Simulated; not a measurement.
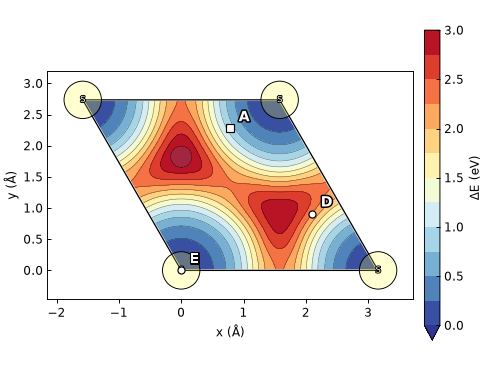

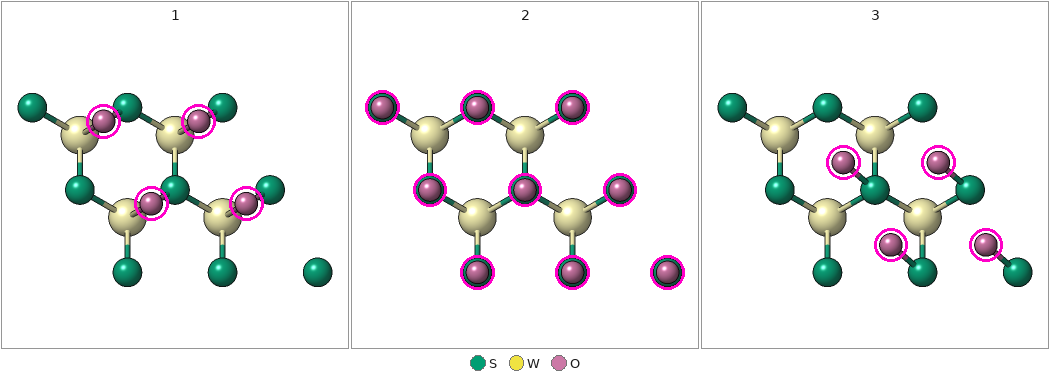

O on a two-dimensional sheet of WS₂ (1H type) (3 atoms of substrate and one adsorbate in a 1 × 1 cell). O is moved over the surface cell; relaxed at each place: the height of the adsorbate's atoms; substrate rigid; the origin of the map has the adsorbate above S3. Places are given modulo a cell vector. The map is drawn in real space over the plane of the surface. Grid: 6 × 6 points; 10 points were computed and 26 follow by symmetry. Energies: eV, counted from the lowest grid point. With one adsorbate in each 1 × 1 cell, its nearest image is 3.2 Å away, so neighbouring adsorbates interact. These are results of DFT PBE+D3(BJ), scalar-relativistic, plane waves, PAW, not measurements. Settings: cutoff 420 eV, k-mesh 9×9×1, gaussian smearing 0.05 eV, spin-polarised.

In the figure: filled contours, labelled circles for the atoms of the top layer and small ones for the second layer, the outline of one cell of the plane, lettered points. Between grid points the surface is interpolated. The numbered pictures are the structures at these points, in random order. Rings mark the moved atoms.

Q: Which structure belongs to which point?

A: A is structure 1: (4/6, 5/6) of the cell vectors [nearest 1 S at 1.54 Å], 0.87 eV; D is structure 3: (5/6, 2/6) of the cell vectors [nearest 1 S at 1.78 Å], 2.24 eV; E is structure 2: the top site over a surface S atom, (0/6, 0/6) of the cell vectors, 0.00 eV.

PAW datasets: the set soft_1.

Run time: the run behind this (4 atoms in its input) took 18 min on one thread of Arm Neoverse V2. Launch command: `dft run input.yaml --threads 1 --pin off --max-ram 3072MiB --backend cpu --events-out ev --progress --plain --runs-dir out`. The host was shared with other jobs. The program was a development build.
